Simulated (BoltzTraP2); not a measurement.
# SrAlGeH: S against the chemical potential

SrAlGeH in the trigonal space group P3m1, a = 4.190 Å and c = 4.757 Å. Bands from the unnamed code with LDA, interpolated and summed by BoltzTraP2 with a constant relaxation time.

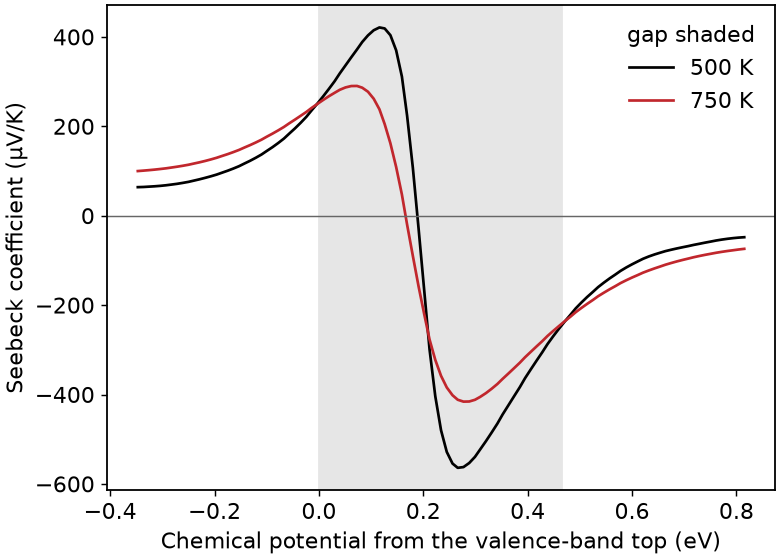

At 500 K S reaches 422 µV/K on the hole side of the gap and −564 µV/K on the electron side. It passes through zero at 0.19 eV, where the parts of holes and electrons cancel. The rule of Goldsmid and Sharp, E_g ≈ 2e|S|T at the largest |S|, gives 0.56 eV; the gap of these bands is 0.47 eV. The rule is rough where one side conducts better than the other, as here. LDA tends to make gaps too small, and the peaks with them. The bands have no spin–orbit coupling, which in a crystal with Ge shifts and splits the band edges somewhat. Whether SrAlGeH takes this structure at room conditions isn't tested here.

Unless a measurement is named, the values are calculated.

Measured cost of this study's runs, whether or not they are used above (LDA, SrAlGeH, 4 atoms), all on 2 threads of Intel Xeon Platinum 8488C (Sapphire Rapids), shared host:

| program | run | k-mesh | cutoff | dense mesh | wall time |
| --- | --- | --- | --- | --- | --- |
| unnamed code | cell relaxation | 12×12×8 | 420 eV | – | 25 s |
| unnamed code | SCF, dense-mesh levels and bands, from a saved state | 12×12×8 | 420 eV | 18×18×12 | 22 s |
| BoltzTraP2 | BoltzTraP2 interpolation and integration | – | – | 18×18×12 | 5.7 s |
